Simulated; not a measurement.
# The substitutional impurity Bi_C in SiC (P6_3mc) at charge +1

Wanted: the geometry of Bi_C at charge +1 in SiC (P6_3mc), and the states that it brings. We take a cell of 108 host atoms with 1 C taken out and 1 Bi put in.

Main program and level: unnamed code; plane-wave PAW DFT, r2SCAN; relaxation and single points of a defect supercell at fixed charge in a uniform background.

## 1. Set-up

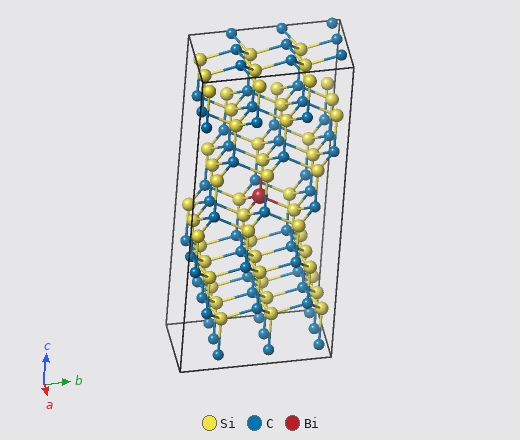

The starting structure, seen slightly off an axis (silicon yellow, carbon blue, bismuth red). Bonds to atoms that aren't drawn are left out. Some periodic images of atoms are drawn too.

The cell holds 108 atoms: 54 Si, 53 C and 1 Bi. Cell: a = 9.236 Å, b = 9.236 Å, c = 15.108 Å, α = 90.0°, β = 90.0°, γ = 120.0°. It derives from SiC (space group P6_3mc). Nearest the centre at fractional (0.556, 0.444, 0.542): Bi59 at 0.00 Å, Si89 at 1.89 Å, Si53 at 1.89 Å, Si101 at 1.89 Å, Si51 at 1.89 Å, C23 at 3.08 Å, C47 at 3.08 Å, C11 at 3.08 Å. The cell carries charge +1.

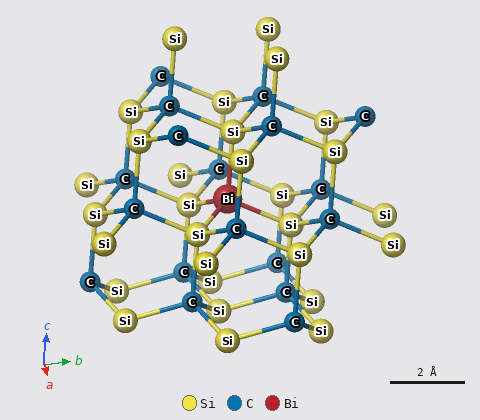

The atoms within 5 Å of the centre.

The host's dielectric constants go in as inputs: (7.09, 7.09, 7.35) for the electrons alone, (10.43, 10.43, 10.95) with the ions, computed on the host (DFPT, PBEsol, on the r2SCAN cell), and a cell off the functional's own equilibrium shifts the ionic part.

The cell's shortest repeat is 9.2 Å.

## 2. Relaxation, r2SCAN

Each atom starts 0.05 Å or so off its site in a random direction: a symmetric start keeps its symmetry, and would miss off-centre moves and Jahn–Teller distortions. Forces are taken at one point at (¼, ¼, ¼). The cell holds 1 electron fewer than the neutral one, with a uniform background that keeps it neutral on the whole.

File qp1.relax/input.yaml:

```yaml
crystal:
  lattice:
    - [3.07866498, 0.0, 0.0]
    - [-1.53933249, 2.66620208, 0.0]
    - [0.0, 0.0, 15.1078644]
  atoms:
    - { symbol: Si, position: [0.33333333, 0.66666667, 0.8329854] }
    - { symbol: Si, position: [0.66666667, 0.33333333, 0.3329854] }
    - { symbol: Si, position: [0.66666667, 0.33333333, 0.66650102] }
    - { symbol: Si, position: [0.33333333, 0.66666667, 0.16650102] }
    - { symbol: Si, position: [0.0, 0.0, 0.49972248] }
    - { symbol: Si, position: [0.0, 0.0, 0.99972248] }
    - { symbol: C, position: [0.0, 0.0, 0.87436694] }
    - { symbol: C, position: [0.0, 0.0, 0.37436694] }
    - { symbol: C, position: [0.33333333, 0.66666667, 0.70799668] }
    - { symbol: C, position: [0.66666667, 0.33333333, 0.20799668] }
    - { symbol: C, position: [0.66666667, 0.33333333, 0.54152848] }
    - { symbol: C, position: [0.33333333, 0.66666667, 0.04152848] }
  supercell: [3, 3, 1]
  defects: [{ substitution: { at: 58, symbol: Bi } }]
total_charge: 1
basis:
  ecutwfc: 500
  xc_grid: 2
hamiltonian:
  xc: r2scan
  pseudopotentials: { kind: paw, paw: { folder: soft_1 } }
kpoints:
  mp_grid: { grid: [1, 1, 1], shift: [0.25, 0.25, 0.25] }
scf:
  occupations: { method: fixed }
  max_iter: 80
output:
  forces: true
  charged_corrections:
    epsilon: [7.09, 7.09, 7.35]
    static_epsilon: [10.43, 10.43, 10.95]
relax:
  f_tol: 0.02
  max_steps: 80
  random_displacement: { amplitude: 0.05, seed: 9025 }
checkpoint:
  write: "../qp1.relax.run"
  compress: false
  write_wavefunctions: true
  write_every: 100000
```

Started as:

```console
> dft run input.yaml --threads 8 --pin off --max-ram 15073MiB --backend cpu --events-out ev --progress --plain --runs-dir out
```

Numbers of over 12 decimals in the logs are rounded to 6 here.

Output:

```text
[... repeated set-up lines and file paths are left out, and long positions are rounded to six places ...]
Engine: dft, aarch64-unknown-linux-gnu
Pseudopotentials: kind: paw
Pseudopotential: Si, paw, valence charge 4, recommended cutoff 500 eV (meta_gga), soft_1/Si.paw
Pseudopotential: C, paw, valence charge 4, recommended cutoff 500 eV (meta_gga), soft_1/C.paw
Pseudopotential: Bi, paw, valence charge 15, recommended cutoff 500 eV (meta_gga), soft_1/Bi.paw
Functional definition: r2SCAN
  parameter k0 = 0.174
  parameter k1 = 0.065
  parameter a1 = 4.9479
  exchange = r2scan_x(k0 = k0, k1 = k1, a1 = a1)
  correlation = r2scan_c
Crystal: 108 atoms, lattice volume = 1116.095 Å³
Basis set: ecut = 500 eV, 28399 PW (Γ), exchange–correlation on 144×144×240 points (8 copies of the dense FFT grid, shifted against one another)
Bands: 329, of which v1, the nominal top of the filled ones, is band 221 counted from 1 (220 counted from 0)
Symmetry: 1 space group operations
k-points: 1
Non-local potential: Si, projectors of the file, l = 0: 2, l = 1: 2, l = 2: 1
Non-local potential: C, projectors of the file, l = 0: 2, l = 1: 2, l = 2: 1
Non-local potential: Bi, projectors of the file, l = 0: 2, l = 1: 2, l = 2: 2, l = 3: 1
PAW form: soft (Blöchl's): semilocal exchange-correlation on the pseudo side does not see the compensation charge
PAW frozen core: Si, regenerated for the run's functional (the file was generated under x = pbe(κ = 0.804, μ = 0.219515), c = pbe(β = 0.066725))
PAW frozen core: C, regenerated for the run's functional (the file was generated under x = pbe(κ = 0.804, μ = 0.219515), c = pbe(β = 0.066725))
PAW frozen core: Bi, regenerated for the run's functional (the file was generated under x = pbe(κ = 0.804, μ = 0.219515), c = pbe(β = 0.066725))
PAW one-centre angular grid: Si, 302 points (default); XC on 160 Gauss nodes
PAW one-centre angular grid: C, 302 points (default); XC on 219 of its mesh's 2255 points in the sphere
PAW one-centre angular grid: Bi, 590 points (default); XC on 160 Gauss nodes
Initial density: superposition of atomic densities (chi_scale 0.1, normalization cell, long waves kept (reshape's long-wave potential 0.31 eV rms))
Initial wavefunctions: pseudopotential atomic-orbital guess
Functional: x = r2scan, c = r2scan; τ floored in thin density (d = 2e-4 eV/Å³)
SCF iter   1: F=—  HF=-60334.691258 eV  |F-HF|=—  |Δ(HF+E_count)|=         —  Δρ=1.32e-1  dr2=2.40e2  dr2_τ=2.74e1  ethr=3.10e-3  ⟨swp⟩=6.0  Hψ=1340  notcnv=0  defer=106
preconditioner: auto → Resta (q_TF=auto, 2.338 Å⁻¹)  ε∞=3.9  [insulator: Δε(μ)=3.580 eV  Ē_g=13.682 eV  n_scr=244 (ndim 8)  ℏωp=23.1 eV  f_vac=0.000  ε∞_Penn≈3.9]
SCF iter   2: F=—  HF=-60275.381069 eV  |F-HF|=—  |Δ(HF+E_count)|=    5.93e1  Δρ=4.90e-2  dr2=2.52e1  dr2_τ=2.74e0  ethr=3.10e-3  ⟨swp⟩=4.0  Hψ=680  notcnv=0  defer=106
SCF iter   3: F=—  HF=-60276.945177 eV  |F-HF|=—  |Δ(HF+E_count)|=    1.56e0  Δρ=1.87e-2  dr2=2.61e0  dr2_τ=8.78e-2  ethr=3.10e-3  ⟨swp⟩=3.0  Hψ=432  notcnv=0  defer=106
SCF iter   4: F=—  HF=-60277.423011 eV  |F-HF|=—  |Δ(HF+E_count)|=   4.78e-1  Δρ=1.75e-3  dr2=2.48e-2  dr2_τ=2.94e-3  ethr=5.91e-4  ⟨swp⟩=3.0  Hψ=446  notcnv=0  defer=106
SCF iter   5: F=—  HF=-60277.428111 eV  |F-HF|=—  |Δ(HF+E_count)|=   5.10e-3  Δρ=4.73e-4  dr2=2.64e-3  dr2_τ=2.11e-4  ethr=5.62e-6  ⟨swp⟩=3.0  Hψ=452  notcnv=0  defer=106
SCF iter   6: F=—  HF=-60277.428200 eV  |F-HF|=—  |Δ(HF+E_count)|=   8.93e-5  Δρ=1.40e-4  dr2=3.08e-4  dr2_τ=3.05e-5  ethr=5.97e-7  ⟨swp⟩=2.0  Hψ=552  notcnv=0  defer=106
SCF iter   7: F=-60277.428182 eV  HF=-60277.428181 eV  |F-HF|=7.02e-7  |Δ(HF+E_count)|=   1.90e-5  Δρ=2.94e-5  dr2=8.28e-6  dr2_τ=5.30e-7  ethr=2.26e-9  ⟨swp⟩=4.0  Hψ=1296  notcnv=0
SCF 1 converged in 7 iterations: F = -60277.428182 eV  dr2 = 8.28e-6
  greatest PAW one-centre occupation: 0.987 electrons in one spin orbital (limit 2), on the Bi atom at site 58 (counted from 0), in its partial waves of l = 2
relax step   1: F+E_penalty+E_count = -60277.42818187 eV  Δ(F+E_penalty+E_count) = +0.000e0 eV  max|allowed force component| = 2.938e1 eV/Å  Δτ_max = 0.0000 Å  (7 SCF iters, dr2 threshold 1.00e-5 eV, accepted)
[... the SCF cycles and remarks between the steps are left out from here to the last step ...]
relax step   2: F+E_penalty+E_count = -60291.46668194 eV  Δ(F+E_penalty+E_count) = -1.404e1 eV  max|allowed force component| = 1.157e1 eV/Å  Δτ_max = 0.1949 Å  (5 SCF iters, dr2 threshold 1.00e-4 eV, accepted)
relax step   3: F+E_penalty+E_count = -60298.85826665 eV  Δ(F+E_penalty+E_count) = -7.392e0 eV  max|allowed force component| = 2.721e0 eV/Å  Δτ_max = 0.1999 Å  (6 SCF iters, dr2 threshold 1.00e-4 eV, accepted)
relax step   4: F+E_penalty+E_count = -60299.56769145 eV  Δ(F+E_penalty+E_count) = -7.094e-1 eV  max|allowed force component| = 3.269e-1 eV/Å  Δτ_max = 0.1170 Å  (5 SCF iters, dr2 threshold 1.00e-4 eV, accepted)
relax step   5: F+E_penalty+E_count = -60299.58213952 eV  Δ(F+E_penalty+E_count) = -1.445e-2 eV  max|allowed force component| = 3.734e-2 eV/Å  Δτ_max = 0.0184 Å  (4 SCF iters, dr2 threshold 6.68e-6 eV, accepted)
SCF iter   1: F=—  HF=-60299.583026 eV  |F-HF|=—  |Δ(HF+E_count)|=         —  Δρ=1.95e-4  dr2=3.99e-4  dr2_τ=5.00e-4  ethr=1.30e-6  ⟨swp⟩=5.0  Hψ=624  notcnv=0  defer=106
SCF iter   2: F=—  HF=-60299.583102 eV  |F-HF|=—  |Δ(HF+E_count)|=   7.63e-5  Δρ=1.07e-4  dr2=1.11e-4  dr2_τ=9.24e-7  ethr=9.03e-8  ⟨swp⟩=2.0  Hψ=500  notcnv=0  defer=106
SCF iter   3: F=—  HF=-60299.583085 eV  |F-HF|=—  |Δ(HF+E_count)|=   1.74e-5  Δρ=1.83e-5  dr2=2.65e-6  dr2_τ=2.15e-7  ethr=2.51e-8  ⟨swp⟩=2.0  Hψ=426  notcnv=0  defer=103
SCF iter   4: F=—  HF=-60299.582625 eV  |F-HF|=—  |Δ(HF+E_count)|=   4.59e-4  Δρ=5.02e-6  dr2=1.94e-7  dr2_τ=7.60e-9  ethr=6.00e-10  ⟨swp⟩=2.0  Hψ=447  notcnv=0  defer=103
SCF iter   5: F=-60299.582625 eV  HF=-60299.582625 eV  |F-HF|=1.50e-8  |Δ(HF+E_count)|=   9.67e-8  Δρ=1.25e-6  dr2=2.64e-8  dr2_τ=2.67e-9  ethr=2.26e-11  ⟨swp⟩=4.0  Hψ=937  notcnv=0
SCF 6 converged in 5 iterations: F = -60299.582625 eV  dr2 = 2.64e-8
relax step   6: F+E_penalty+E_count = -60299.58262544 eV  Δ(F+E_penalty+E_count) = -4.859e-4 eV  max|allowed force component| = 1.392e-2 eV/Å  Δτ_max = 0.0025 Å  (5 SCF iters, accepted)
NSCF: frozen V_eff on 1 k-points
the band table was solved once a step of the walk had ended and its energy, with any forces and stress, was formed, with the checks that follow a solve (1757 applications of the Hamiltonian). They found nothing against the state; [...]
iter 1 solved again at ethr=6.00e-12 eV; its pass at ethr=3.10e-3 eV (dr2=2.65e-8 eV) is discarded
SCF iter   1: F=—  HF=-60299.582625 eV  |F-HF|=—  |Δ(HF+E_count)|=         —  Δρ=1.25e-6  dr2=2.65e-8  dr2_τ=2.67e-9  ethr=6.00e-12  ⟨swp⟩=1.0  Hψ=915  notcnv=0
SCF iter   2: F=-60299.582625 eV  HF=-60299.582625 eV  |F-HF|=1.14e-9  |Δ(HF+E_count)|=   2.45e-9  Δρ=4.92e-7  dr2=2.33e-9  dr2_τ=2.46e-10  ethr=5.99e-12  ⟨swp⟩=4.0  Hψ=776  notcnv=0
SCF 7 converged in 2 iterations: F = -60299.582625 eV  dr2 = 2.33e-9
NSCF: frozen V_eff on 1 k-points
the band table was solved once a step of the walk had ended and its energy, with any forces and stress, was formed, with the checks that follow a solve (1063 applications of the Hamiltonian). They found nothing against the state; [...]
SCF converged after 2 iterations
Free energy (F): -60299.582625 eV
Harris-Foulkes:  -60299.582625 eV  (|F-HF|=1.14e-9)
Internal energy: -60299.582625 eV  (E = F + TS)
E sigma→0 (E₀):  -60299.582625 eV
Fermi energy:    10.023103 eV
--- Per-component energies (eV) ---
  E_band       = 1368.385262
  E_kinetic    = 7408.231794
  E_local      = -6482.540275  (includes V_loc(G=0)·N_el)
  E_nonlocal   = 2770.945998
  E_hartree    = 2312.513727
  E_xc         = -5575.693329
  E_vxc        = -6444.544380  (∫ρ·V_xc dr)
  E_paw        = -44067.946299  (= ΣΔE_a)
  E_vpaw       = -810.660472  (= ΣTr[D̂ρ^β])
  E_aug_tail   = 0.000953  (compensation charges beyond the density's cutoff)
  E_vtau       = 301.924181  (kinetic-family band-sum trace: ∫τ·v_τ [+ j·A + Jᵃ·Aᵃ] dr)
  E_ewald      = -16660.530153
  E_core_change = -4.565042  (= ΣΔE_core)
  E_smearing   = -0.000000  (= −TS)
  E_closure    = 0.000000  (closes the sum)
  E_deformation_potential = 18.432702  (in the stress; not in F)
  Σ components = -60299.582625   (vs F -60299.582625, Δ=0.00e0)
--- Forces (eV/Å), atoms counted from 1 ---
  atom   1  Si    -0.00239921     0.00054195    -0.00237773
  atom   2  Si     0.00156327     0.00412131     0.00352484
  [... 8 atoms left out ...]
  atom  11  C      0.00104691    -0.00017480    -0.00201436
  [... 11 atoms left out ...]
  atom  23  C     -0.00284897     0.00174601    -0.00426726
  [... 23 atoms left out ...]
  atom  47  C      0.00499620     0.00594739    -0.00604107
  [... 3 atoms left out ...]
  atom  51  Si     0.00269980     0.00132784     0.00482674
  [... 1 atom left out ...]
  atom  53  Si    -0.00239983    -0.00486974    -0.00920508
  [... 5 atoms left out ...]
  atom  59  Bi    -0.01389087     0.01144788     0.00158636
  [... 11 atoms left out ...]
  atom  71  C      0.00287167     0.00794421    -0.00499965
  [... 17 atoms left out ...]
  atom  89  Si     0.01167973    -0.01087162    -0.00546356
  [... 11 atoms left out ...]
  atom 101  Si     0.00532408    -0.00144722    -0.00499996
  [... 5 atoms left out ...]
  atom 107  C     -0.00172293     0.00174436    -0.00222245
  [... 1 atom left out ...]
  max |Σ_I F_I| component: 2.84e-2 eV/Å
--- Charged-cell corrections in eV (Makov–Payne, q = +1.000 e, ε = [10.430, 10.430, 10.950]) ---
  F (periodic)     = -60299.582625  (uncorrected; the corrections below are reported, never added to it)
  E_corr1          = +0.166523  (monopole, q²α_M/2ε̄L, of the cell on which ε is isotropic)
  F Makov-Payne    = -60299.416103  (F + E_corr1; no measured alignment; for a localised charge, not one spread in a band: unchecked)
  no potential alignment in this run, which stands beside a crystal: run the host's input off dft write-host-input, and read the two finished runs by dft place-levels (neither reads a slab, a wire or a sheet, whose cell leaves a vacuum)
--- Band table (eV) ---
  k-point 0: bands = ["-12.5238", "-12.5145", "-12.5141", "-12.3397", [... 321 left out ...] "18.4423", "18.4584", "18.5090", "18.5414"]
--- Relaxed structure (6 steps of the walk, 6 accepted, 0 SCFs on fresh bases) ---
  F+E_penalty+E_count = -60299.58262544 eV   max|allowed force component| = 1.392e-2 eV/Å
  atoms:
    - { symbol: Si, position: [0.111734, 0.221445, 0.833789] }
    - { symbol: Si, position: [0.219953, 0.108320, 0.329151] }
    [... 8 atoms left out ...]
    - { symbol: C, position: [0.216723, 0.104300, 0.542037] }
    [... 11 atoms left out ...]
    - { symbol: C, position: [0.216218, 0.444951, 0.542051] }
    [... 23 atoms left out ...]
    - { symbol: C, position: [0.554102, 0.103970, 0.541946] }
    [... 3 atoms left out ...]
    - { symbol: Si, position: [0.555973, 0.444037, 0.699636] }
    [... 1 atom left out ...]
    - { symbol: Si, position: [0.284130, 0.308207, 0.488996] }
    [... 5 atoms left out ...]
    - { symbol: Bi, position: [0.555203, 0.444884, 0.545294] }
    [... 11 atoms left out ...]
    - { symbol: C, position: [0.555030, 0.783805, 0.542095] }
    [... 17 atoms left out ...]
    - { symbol: Si, position: [0.690555, 0.309485, 0.488807] }
    [... 11 atoms left out ...]
    - { symbol: Si, position: [0.691846, 0.715978, 0.489009] }
    [... 5 atoms left out ...]
    - { symbol: C, position: [0.895789, 0.783364, 0.542048] }
    [... 1 atom left out ...]
```

Wall time 94 s (8 threads of Arm Neoverse V2, shared host); peak memory 3.2 GiB; 12 min of CPU time.

Relaxation path:

```
step  energy less that of the first step (eV)  largest force component (eV/Å)
   1                                   0.0000                         29.3833
   2                                 -14.0385                         11.5671
   3                                 -21.4301                          2.7205
   4                                 -22.1395                          0.3269
   5                                 -22.1540                          0.0373
   6                                 -22.1544                          0.0139
```

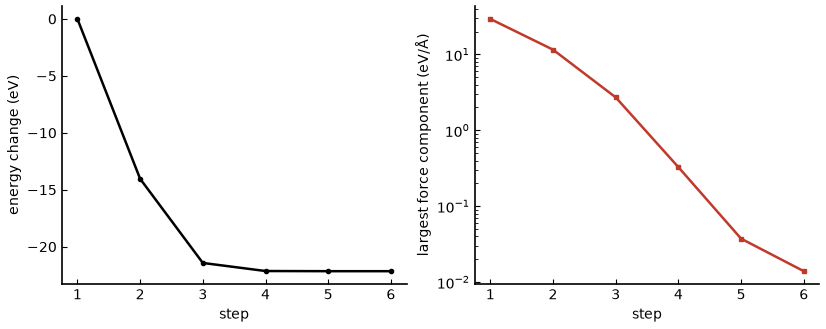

Energy and largest force along the relaxation.

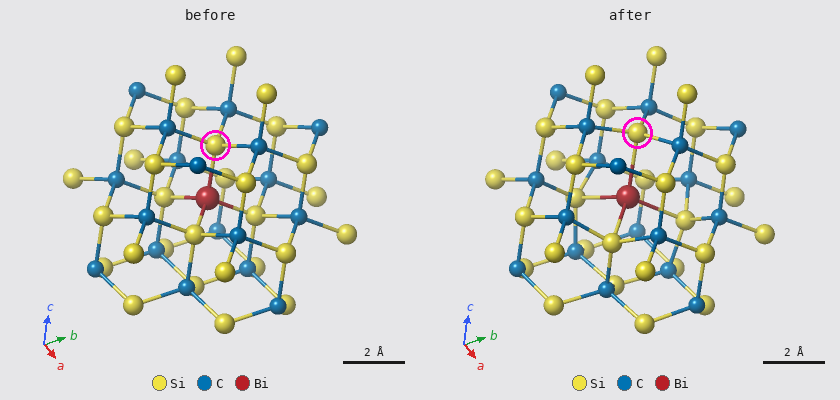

Before and after: the atoms that start within 5 Å of the centre. Si51, which moves most, is ringed if it is among them.

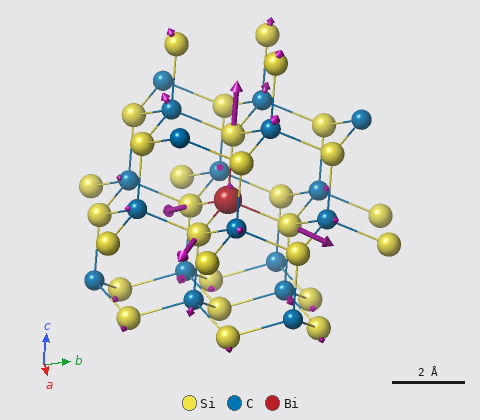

Displacements in the relaxation from the typed sites near the centre, exaggerated, the mean shift taken out; the longest in the cell stands for 0.50 Å.

The atoms that moved most (Å, from the sites as typed, ahead of the random displacement, the mean shift of all atoms taken out):

```
 atom      dx      dy      dz  length
 Si51   0.002  -0.001   0.499   0.499
Si101   0.001   0.397  -0.164   0.429
 Si53  -0.342  -0.199  -0.164   0.428
 Si89   0.327  -0.189  -0.167   0.413
  C45   0.002  -0.065   0.111   0.128
  C93   0.057   0.032   0.110   0.128
  C57  -0.049   0.028   0.110   0.124
 C104  -0.007   0.063  -0.094   0.113
```

The largest force component ends at 0.0139 eV/Å, within the tolerance of 0.02 eV/Å. The energy fell by 22.15 eV, counted from the randomly displaced start.

Neighbours of Bi59 at the end:

```
 atom  distance (Å)
 Si89         2.328
 Si53         2.329
Si101         2.329
 Si51         2.332
  C71         3.131
  C23         3.132
  C11         3.136
 C107         3.136
  C47         3.144
  C95         3.144
  C57         3.151
  C93         3.165
  C45         3.166
```

[end of part 1 of 2]

[Logs are printed without paths, hosts, clocks, repeated set-up lines and the standing remarks that a program may print on its own settings, such as how far it seeks lower states.]

[Hosts, paths, dates, database ids (printed as entryN), source tags and the programs' standing remarks are cut or masked in the printed files.]

[A defect's name tells the site on which it was built; relaxed atoms can leave that site.]

[For some hosts the program warned that the k-mesh of the response run may be too coarse for force constants and the static dielectric constant; such warnings are not shown here.]
